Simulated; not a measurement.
# KNi2S2: parallel and opposed starts

A self-consistent run ends on one state, which hangs on the start. Several orders of KNi2S2 are therefore started and their energies compared.

Program: an electronic-structure code. Level of theory: PBE with U = 6 eV on Ni d; plane-wave spin-polarised DFT, collinear, PAW, self-consistent single point; PAW set soft_1. Results are calculated unless marked as measured.

### 1. The starting structure

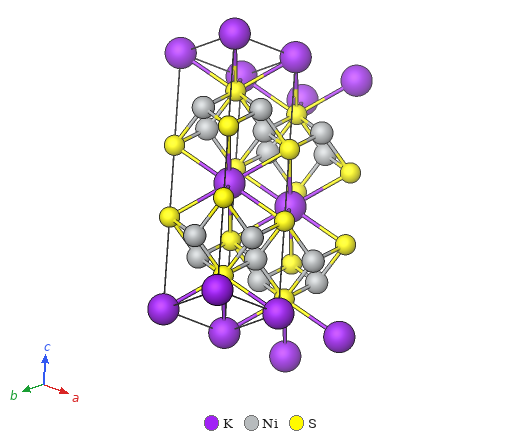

Start, viewed from a free direction; potassium purple, nickel light grey, sulfur yellow. 2×1×1 cells are drawn. This picture shows the conventional cell, with its axes. Some periodic images of atoms are drawn too.

### 2. Run 1 (ferro ++)

All moments start parallel, the simplest order.

The input, input.yaml:

```yaml
crystal:
  lattice:
    - [-1.8955, 1.8955, 6.4145]
    - [1.8955, -1.8955, 6.4145]
    - [1.8955, 1.8955, -6.4145]
  atoms:
    - { symbol: K, position: [0.0, 0.0, 0.0] }
    - { symbol: Ni, position: [0.75, 0.25, 0.5], spin: 2.0 }
    - { symbol: Ni, position: [0.25, 0.75, 0.5], spin: 2.0 }
    - { symbol: S, position: [0.36, 0.36, 0.0] }
    - { symbol: S, position: [0.64, 0.64, 0.0] }
magnetization:
  spin_polarized: true
kpoints:
  mp_grid: { grid: [8, 8, 8] }
hamiltonian:
  xc: pbe
  hubbard:
    sites: [{ species: Ni, l: d, u_eff: 6.0 }]
    projectors: ortho-atomic
  pseudopotentials: { kind: paw, paw: { folder: soft_1 } }
scf:
  occupations: { method: fermi_dirac, width: 0.05 }
checkpoint:
  write: ground.run
  compress: false
  write_wavefunctions: false
  write_every: 100000
```

Started as:

```bash
$ dft run input.yaml --threads 4 --pin off --max-ram 8192MiB --backend cpu --events-out ev --progress --plain --runs-dir out
```

Numbers of over 12 decimals in the logs are rounded to 6 here.

What it wrote:

```text
basis.fft_grid_basis auto: the FFT boxes are laid along the combinations [[1, 0, 1], [0, 1, 1], [0, 0, 1]] of the cell's own vectors, 3.791, 3.791 and 6.952 Å long. The dense box has 27×27×48 points. Along the cell's own vectors, as sized, it would have 48×48×48, 3.16 times as many. Of the 16 symmetry operations that the crystal satisfies within crystal.symmetry.tolerance (time reversal apart; of a slab, those that k [...]
Engine: dft, x86_64-unknown-linux-gnu
Pseudopotentials: kind: paw
Pseudopotential: K, paw, valence charge 9, recommended cutoff 420 eV (normal), soft_1/K.paw
Pseudopotential: Ni, paw, valence charge 18, recommended cutoff 420 eV (normal), soft_1/Ni.paw
Pseudopotential: S, paw, valence charge 6, recommended cutoff 420 eV (normal), soft_1/S.paw
Functional definition: PBE
  parameter kappa = 0.804
  parameter beta = 0.066725
  exchange = pbe_x(kappa = kappa, mu = beta*pi^2/3)
  correlation = pbe_c(beta = beta)
Crystal: 5 atoms, lattice volume = 92.187 Å³
Basis set: ecut = 420 eV, 1817 PW (Γ), FFT grids on a1+a3, a2+a3, a3
Bands: 37, of which v1, the nominal top of the filled ones, is band 29 counted from 1 (28 counted from 0)
Symmetry: 16 space group operations
Space group: I4/mmm (ITA 139), of the structure as read, at distance tolerance 4.5e-5 Å
Magnetic group: BNS 139.531 (UNI 1191), of the structure as read, at distance tolerance 4.5e-5 Å
k-points: 59 of 512
Non-local potential: K, projectors of the file, l = 0: 3, l = 1: 2, l = 2: 2
Non-local potential: Ni, projectors of the file, l = 0: 3, l = 1: 2, l = 2: 3, l = 3: 1
Non-local potential: S, projectors of the file, l = 0: 2, l = 1: 2, l = 2: 1
PAW form: soft (Blöchl's): semilocal exchange-correlation on the pseudo side does not see the compensation charge
PAW one-centre angular grid: K, 110 points (default); XC on 64 Gauss nodes
PAW one-centre angular grid: Ni, 590 points (default); XC on 64 Gauss nodes
PAW one-centre angular grid: S, 110 points (default); XC on 64 Gauss nodes
Initial density: superposition of atomic densities (chi_scale 0.1, normalization cell, long waves kept (reshape's long-wave potential 0.06 eV rms))
Starting moments: Σ|m| = 4 μB on 2 of 5 sites
Initial wavefunctions: pseudopotential atomic-orbital guess
Functional: x = pbe(κ = 0.804, μ = 0.219515), c = pbe(β = 0.066725)
SCF iter   1: F=—  HF=-15019.418479 eV  |F-HF|=—  |Δ(HF+E_count)|=         —  Δρ=1.54e-1 (↑2.26e-2 ↓1.54e-1)  dr2=1.71e1  dr2_m=5.54e0  M=2.098 μB ∫|m|=2.126 μB  β_m=0.30  ethr=3.10e-3  ⟨swp⟩=8.2  Hψ=19897  notcnv=0
preconditioner: auto → Kerker (q_TF=auto, 2.518 Å⁻¹)  [metal: Δε(μ)=0.021 eV  Ē_g=11.175 eV  σ=0.050 eV  W_gap=0.10  n_scr=24 (ndim 8)  ℏωp=24.2 eV  f_vac=0.000  D(μ)=3.75/eV (n_scr^D=32)]
spin=Collinear: Kerker preconditioning applied to the charge; magnetization (m = ρ↑ − ρ↓) channel mixes plain (no charge-response kernel on spin).
[...]
an SCF along what the orbitals of the run's state read of its open shells (or to have them read: on a GPU, or by another smearing), with 8 of the crystal's symmetry operations given up, reached no lower state that the run goes on to. This is no proof of a minimum
Symmetry: 4 space group operations
k-points: 95 of 512 (time reversal used)
[...]
spin=Collinear: Kerker preconditioning applied to the charge; magnetization (m = ρ↑ − ρ↓) channel mixes plain (no charge-response kernel on spin).
[...]
SCF 4 converged in 8 iterations: F = -15020.119401 eV  dr2 = 9.06e-9
an SCF along what the orbitals of the run's state read of its open shells (or to have them read: on a GPU, or by another smearing), with 12 of the crystal's symmetry operations given up (95 k-points in place of 59), reached no lower state that the run goes on to. This is no proof of a minimum
k-points: 78 of 512 (time reversal used)
[...]
spin=Collinear: Kerker preconditioning applied to the charge; magnetization (m = ρ↑ − ρ↓) channel mixes plain (no charge-response kernel on spin).
[...]
an SCF along what the orbitals of the run's state read of its open shells (or to have them read: on a GPU, or by another smearing), with 12 of the crystal's symmetry operations given up (78 k-points in place of 59), reached no lower state that the run goes on to. This is no proof of a minimum
[...]
spin=Collinear: Kerker preconditioning applied to the charge; magnetization (m = ρ↑ − ρ↓) channel mixes plain (no charge-response kernel on spin).
[...]
an SCF from an earlier converged SCF that another search, or another magnetic order, replaced, along what its orbitals showed of its open shells (or to have them read), with 8 of the crystal's symmetry operations given up, reached no lower state that the run goes on to. This is no proof of a minimum
Symmetry: 1 space group operations
k-points: 260 of 512 (time reversal used)
[...]
spin=Collinear: Kerker preconditioning applied to the charge; magnetization (m = ρ↑ − ρ↓) channel mixes plain (no charge-response kernel on spin).
[...]
SCF 5 converged in 79 iterations: F = -15020.124677 eV  dr2 = 1.39e-8
Following the negative reading down, search 1: the free energy F (with its fill's electron-count term) along its direction. At the converged state itself: F - F(close) = -2.201e-10 eV
  point 1 (+, 4.0e-4 eV away): F - F(close) = -1.064e-5 eV
  point 2 (+, 1.6e-3 eV away): F - F(close) = -2.872e-5 eV
  point 3 (+, 6.4e-3 eV away): F - F(close) = -8.628e-5 eV
  point 4 (+, 2.6e-2 eV away): F - F(close) = -2.809e-4 eV
  point 5 (+, 1.0e-1 eV away): F - F(close) = -9.017e-4 eV
  point 6 (+, 4.1e-1 eV away): F - F(close) = -1.894e-3 eV
  point 7 (+, 1.6e0 eV away): F - F(close) = +9.714e-3 eV
  point 8 (-, 2.6e-2 eV away): F - F(close) = -1.764e-4 eV
  point 9 (-, 1.0e-1 eV away): F - F(close) = -7.411e-4 eV
  point 10 (-, 4.1e-1 eV away): F - F(close) = -1.941e-3 eV
  point 11 (-, 1.6e0 eV away): F - F(close) = +6.945e-3 eV
[...]
spin=Collinear: Kerker preconditioning applied to the charge; magnetization (m = ρ↑ − ρ↓) channel mixes plain (no charge-response kernel on spin).
[...]
spin=Collinear: Kerker preconditioning applied to the charge; magnetization (m = ρ↑ − ρ↓) channel mixes plain (no charge-response kernel on spin).
[...]
```

The job ended after 12 min (4 threads of Intel Xeon Platinum 8559C (Emerald Rapids), shared host; peak memory 4.2 GiB).

The run was cut off at the time limit after its SCF loop had closed; no result of it is taken.

### 3. Order 2, typed as antiferro +−

Now an order with opposed moments, at the same cutoff and smearing.

Changes to input.yaml since step 2:

```diff
@@ -8,3 +8,3 @@
     - { symbol: Ni, position: [0.75, 0.25, 0.5], spin: 2.0 }
-    - { symbol: Ni, position: [0.25, 0.75, 0.5], spin: 2.0 }
+    - { symbol: Ni, position: [0.25, 0.75, 0.5], spin: -2.0 }
     - { symbol: S, position: [0.36, 0.36, 0.0] }
```

What it wrote:

```text
[...]
Crystal: 5 atoms, lattice volume = 92.187 Å³
Basis set: ecut = 420 eV, 1817 PW (Γ), FFT grids on a1+a3, a2+a3, a3
Bands: 37, of which v1, the nominal top of the filled ones, is band 29 counted from 1 (28 counted from 0)
Symmetry: 8 space group operations
[...]
k-points: 59 of 512 (time reversal used)
[...]
Starting moments: Σ|m| = 4 μB on 2 of 5 sites
Starting magnetic order: antiferromagnet; an inversion exchanges its spin sublattices: spin-degenerate at every k-point
[...]
SCF iter   1: F=—  HF=-15019.271642 eV  |F-HF|=—  |Δ(HF+E_count)|=         —  Δρ=1.20e-1 (↑1.20e-1 ↓1.20e-1)  dr2=1.99e1  dr2_m=6.78e0  M=0.000 μB ∫|m|=1.297 μB  β_m=0.30  ethr=3.10e-3  ⟨swp⟩=7.1  Hψ=19344  notcnv=0  defer=27
[...]
SCF iter  22: F=-15019.285679 eV  HF=-15019.285679 eV  |F-HF|=5.03e-9  |Δ(HF+E_count)|=   2.11e-9  Δρ=1.94e-6 (↑1.94e-6 ↓1.82e-6)  dr2=6.44e-9  dr2_m=1.17e-9  M=0.000 μB ∫|m|=2.447 μB  ethr=4.78e-11  ⟨swp⟩=1.1  Hψ=10327  notcnv=0
SCF 1 converged in 22 iterations: F = -15019.285679 eV  dr2 = 6.44e-9
[...]
Symmetry: 4 space group operations
k-points: 95 of 512 (time reversal used)
[...]
SCF iter   8: F=-15020.113865 eV  HF=-15020.113865 eV  |F-HF|=4.13e-9  |Δ(HF+E_count)|=  1.20e-10  Δρ=2.36e-6 (↑1.42e-6 ↓2.36e-6)  dr2=6.51e-9  dr2_m=2.22e-9  M=0.000 μB ∫|m|=2.219 μB  ethr=1.15e-11  ⟨swp⟩=1.6  Hψ=22988  notcnv=0
SCF 2 converged in 8 iterations: F = -15020.113865 eV  dr2 = 6.51e-9
[...]
SCF iter   2: F=-15020.113865 eV  HF=-15020.113865 eV  |F-HF|=1.05e-9  |Δ(HF+E_count)|=  8.00e-11  Δρ=1.38e-6 (↑1.29e-6 ↓1.38e-6)  dr2=1.99e-9  dr2_m=1.27e-9  M=0.000 μB ∫|m|=2.219 μB  ethr=1.15e-11  ⟨swp⟩=4.9  Hψ=18439  notcnv=0
SCF 3 converged in 2 iterations: F = -15020.113865 eV  dr2 = 1.99e-9
Symmetry: 2 space group operations
k-points: 150 of 512 (time reversal used)
[...]
SCF iter   8: F=-15020.134308 eV  HF=-15020.134308 eV  |F-HF|=1.74e-8  |Δ(HF+E_count)|=  4.91e-11  Δρ=2.70e-6 (↑2.66e-6 ↓2.70e-6)  dr2=1.15e-8  dr2_m=3.10e-10  M=0.000 μB ∫|m|=2.208 μB  ethr=2.05e-11  ⟨swp⟩=1.9  Hψ=39152  notcnv=0
SCF 4 converged in 8 iterations: F = -15020.134308 eV  dr2 = 1.15e-8
[...]
SCF iter   2: F=-15020.134308 eV  HF=-15020.134308 eV  |F-HF|=1.24e-10  |Δ(HF+E_count)|=   3.94e-9  Δρ=6.72e-7 (↑6.72e-7 ↓6.41e-7)  dr2=9.34e-10  dr2_m=1.86e-10  M=0.000 μB ∫|m|=2.208 μB  ethr=2.01e-11  ⟨swp⟩=6.1  Hψ=33005  notcnv=0
SCF 5 converged in 2 iterations: F = -15020.134308 eV  dr2 = 9.34e-10
Symmetry: 1 space group operations
k-points: 260 of 512 (time reversal used)
[...]
SCF iter  34: F=-15020.113863 eV  HF=-15020.113863 eV  |F-HF|=4.63e-8  |Δ(HF+E_count)|=   1.19e-6  Δρ=7.18e-6 (↑4.28e-6 ↓7.18e-6)  dr2=9.32e-8  dr2_m=1.09e-8  M=-0.000 μB ∫|m|=2.219 μB  ethr=1.75e-10  ⟨swp⟩=2.0  Hψ=62349  notcnv=0
SCF 6 converged in 34 iterations: F = -15020.113863 eV  dr2 = 9.32e-8
an SCF from antiferromagnetic starting moments (0.00, 2.00, -2.00, 0.00, 0.00 Bohr magnetons, atom by atom) closed no lower than the state that the run had reached (+20.44 meV in free energy), which stands
SCF converged after 2 iterations
Stability not told: the SCF's own minimisation came to no verdict on its close; the lowest value that the minimisation read is 2.2e-2 (residual 5.7e-4): no lower mode is shown, and none is ruled out
Magnetization: 0.0000 μB (28.5000 up, 28.5000 down)
Absolute magnetization: 2.1990 μB (∫|ρ↑−ρ↓|, with the PAW one-centre terms)
[...]
Per-site moments (μB) at R_I (Å): [(1.1763246636008496e-8, 1.331019), (0.986328, 0.974791), (-0.986327, 0.974791), (0.028419, 0.974791), (-0.028419, 0.974791)]
Free energy (F): -15020.134308 eV
[...]
Internal energy: -15020.114711 eV  (E = F + TS)
E sigma→0 (E₀):  -15020.124510 eV
Entropy (-TS):   -0.019597 eV (-3.919 meV/atom)
Fermi energy:    8.291264 eV
[...]
--- Band table (eV; the first three rows and the last of 300) ---
  k-point 0 ↑: bands = [... 25 lower, 6.8960, 7.4533, 8.7283, 8.9480, 10.8341, 11.6627, 12.5516, 13.1424, ... 4 higher]
  k-point 1 ↑: bands = [... 25 lower, 6.8426, 7.1957, 8.4572, 8.5997, 11.4821, 11.7651, 13.3344, 13.7135, ... 4 higher]
  k-point 2 ↑: bands = [... 25 lower, 6.7503, 6.9293, 7.7960, 8.1840, 11.2461, 12.7708, 14.1359, 14.1477, ... 4 higher]
  k-point 149 ↓: bands = [... 25 lower, 6.9205, 6.9374, 7.9216, 8.9986, 11.4823, 12.2257, 12.4354, 12.4821, ... 4 higher]
Occupation matrices written to <dir>
```

Wall time 6.7 min (4 threads); peak memory 4.1 GiB; 25 min of CPU time.

Site moment by atom:

```csv
atom,site moment (μB)
K1,0.000
Ni2,0.986
Ni3,-0.986
S4,0.028
S5,-0.028
```

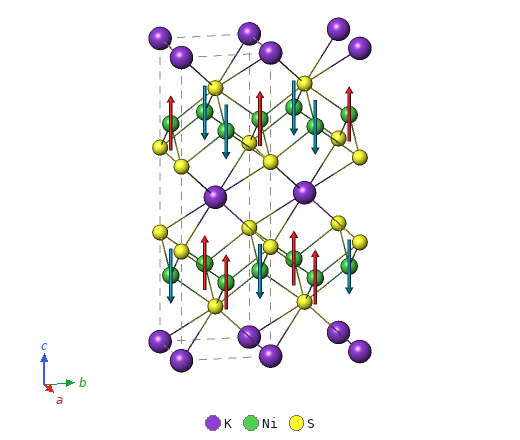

Site moment as arrows, the longest 0.986 μB. Up and down stand for the sign. Arrows give size and sign along the axis of quantisation, drawn up and down the page. The two directions have two colours. 1×2×1 conventional cells are drawn. Some periodic images of atoms are drawn too.

The run ends antiferromagnetic, with moments up to 0.986 μB.

### 4. Run 3 (antiferro q=(0,0,1/2) +−−+)

Wavevectors q are in fractions of the reciprocal vectors of the first cell as typed.

The shells start from the occupation matrices of the lowest run so far, in the hope that the orders share one orbital state.

This order needs a doubled cell of 10 atoms.

The input, input.yaml:

```yaml
crystal:
  lattice:
    - [-1.8955, 1.8955, 6.4145]
    - [1.8955, -1.8955, 6.4145]
    - [3.791, 3.791, -12.829]
  atoms:
    - { symbol: K, position: [0.0, 0.0, 0.0] }
    - { symbol: K, position: [0.0, 0.0, 0.5] }
    - { symbol: Ni, position: [0.75, 0.25, 0.25], spin: 2.0 }
    - { symbol: Ni, position: [0.75, 0.25, 0.75], spin: -2.0 }
    - { symbol: Ni, position: [0.25, 0.75, 0.25], spin: -2.0 }
    - { symbol: Ni, position: [0.25, 0.75, 0.75], spin: 2.0 }
    - { symbol: S, position: [0.36, 0.36, 0.0] }
    - { symbol: S, position: [0.36, 0.36, 0.5] }
    - { symbol: S, position: [0.64, 0.64, 0.0] }
    - { symbol: S, position: [0.64, 0.64, 0.5] }
magnetization:
  spin_polarized: true
kpoints:
  mp_grid: { grid: [8, 8, 4] }
hamiltonian:
  xc: pbe
  hubbard:
    occupation_matrices:
      a1_more:
        matrix:
          - [0.9869, -0.0011, 0.0, -0.0016, 0.0]
          - [-0.0011, 0.9854, 0.0, -0.0078, 0.0]
          - [0.0, 0.0, 0.9585, 0.0, -0.0068]
          - [-0.0016, -0.0078, 0.0, 0.9761, 0.0]
          - [0.0, 0.0, -0.0068, 0.0, 0.9794]
      a1_less:
        matrix:
          - [0.9795, -0.017, 0.0, 0.0015, 0.0]
          - [-0.017, 0.278, 0.0, 0.3601, 0.0]
          - [0.0, 0.0, 0.8925, 0.0, -0.0183]
          - [0.0015, 0.3601, 0.0, 0.7629, 0.0]
          - [0.0, 0.0, -0.0183, 0.0, 0.9761]
      a2_more:
        matrix:
          - [0.9869, -0.0011, 0.0, -0.0016, 0.0]
          - [-0.0011, 0.9854, 0.0, -0.0078, 0.0]
          - [0.0, 0.0, 0.9585, 0.0, -0.0068]
          - [-0.0016, -0.0078, 0.0, 0.9761, 0.0]
          - [0.0, 0.0, -0.0068, 0.0, 0.9794]
      a2_less:
        matrix:
          - [0.9795, -0.017, 0.0, 0.0015, 0.0]
          - [-0.017, 0.278, 0.0, 0.3601, 0.0]
          - [0.0, 0.0, 0.8925, 0.0, -0.0183]
          - [0.0015, 0.3601, 0.0, 0.7629, 0.0]
          - [0.0, 0.0, -0.0183, 0.0, 0.9761]
    sites:
      - { site: 2, l: d, u_eff: 6.0, starting_ns: [{ spin: up, occupation_matrix: a1_more }, { spin: down, occupation_matrix: a1_less }] }
      - { site: 3, l: d, u_eff: 6.0, starting_ns: [{ spin: up, occupation_matrix: a1_less }, { spin: down, occupation_matrix: a1_more }] }
      - { site: 4, l: d, u_eff: 6.0, starting_ns: [{ spin: up, occupation_matrix: a2_less }, { spin: down, occupation_matrix: a2_more }] }
      - { site: 5, l: d, u_eff: 6.0, starting_ns: [{ spin: up, occupation_matrix: a2_more }, { spin: down, occupation_matrix: a2_less }] }
    projectors: ortho-atomic
  pseudopotentials: { kind: paw, paw: { folder: soft_1 } }
scf:
  occupations: { method: fermi_dirac, width: 0.05 }
  lower_state_search: "off"
checkpoint:
  write: ground.run
  compress: false
  write_wavefunctions: false
  write_every: 100000
```

What it wrote:

```text
Warning: crystal.symmetry: narrowed to the stabiliser of the occupation matrices — unitary ops 8 → 2, anti-unitary 8 → 2; lowered by the specified shells (site 2, l: d), (site 3, l: d), (site 4, l: d), (site 5, l: d); largest admitted image defect 4.4e-16, smallest excluded 6.1e-1 — at a splitting's scale: the group the occupation matrices' own texture admits
[...]
--- Specified on-site occupations, and those of the state reported ---
  electrons in the specified blocks: 35.1012 specified, 35.1218 found
  site 2 (l=d) ↓: largest change of an orbital's occupation 0.1376; electrons 3.8890 specified, 3.8983 found; spectral distance 0.0080
[...]
site 3 (l=d) ↑: largest change of an orbital's occupation 0.1376; electrons 3.8890 specified, 3.8983 found; spectral distance 0.0080
[...]
Occupation matrices written to <dir>
[key lines of the parts left out:]
SCF converged after 31 iterations
Magnetization: 0.0000 μB (57.0000 up, 57.0000 down)
Free energy (F): -30040.290827 eV
Fermi energy:    8.278136 eV
```

The job ended after 58 s (4 threads; peak memory 2.6 GiB; 3.7 min of CPU time).

Site moment by atom:

```csv
atom,site moment (μB)
K1,0.001
K2,-0.001
Ni3,0.971
Ni4,-0.971
Ni5,-0.971
Ni6,0.971
S7,-0.015
S8,0.015
S9,-0.015
S10,0.015
```

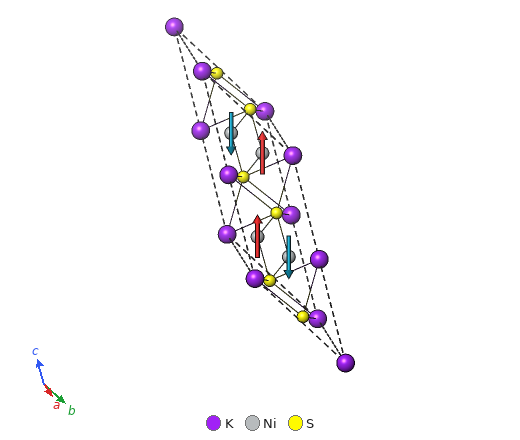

Site moment as arrows, the longest 0.971 μB. Up and down stand for the sign. Arrows give size and sign along the axis of quantisation, drawn up and down the page. The two directions have two colours. Bonds to atoms that aren't drawn are left out. Some periodic images of atoms are drawn too.

The run ends antiferromagnetic, with moments up to 0.971 μB.

(Continued in part 2 of 3.)

[Logs and program files are shortened in this print: banners, set-up blocks, solver, clock and traceback lines can be left out without a mark of their own.]

[Logs are printed without paths, hosts, clocks, repeated set-up lines and the standing remarks that a program may print on its own settings, such as how far it seeks lower states.]

[Hosts, paths, dates, database ids (printed as entryN), source tags and the programs' standing remarks are cut or masked in the printed files.]

[Where a cell is said to come from a database of computed structures, the database is the Materials Project.]
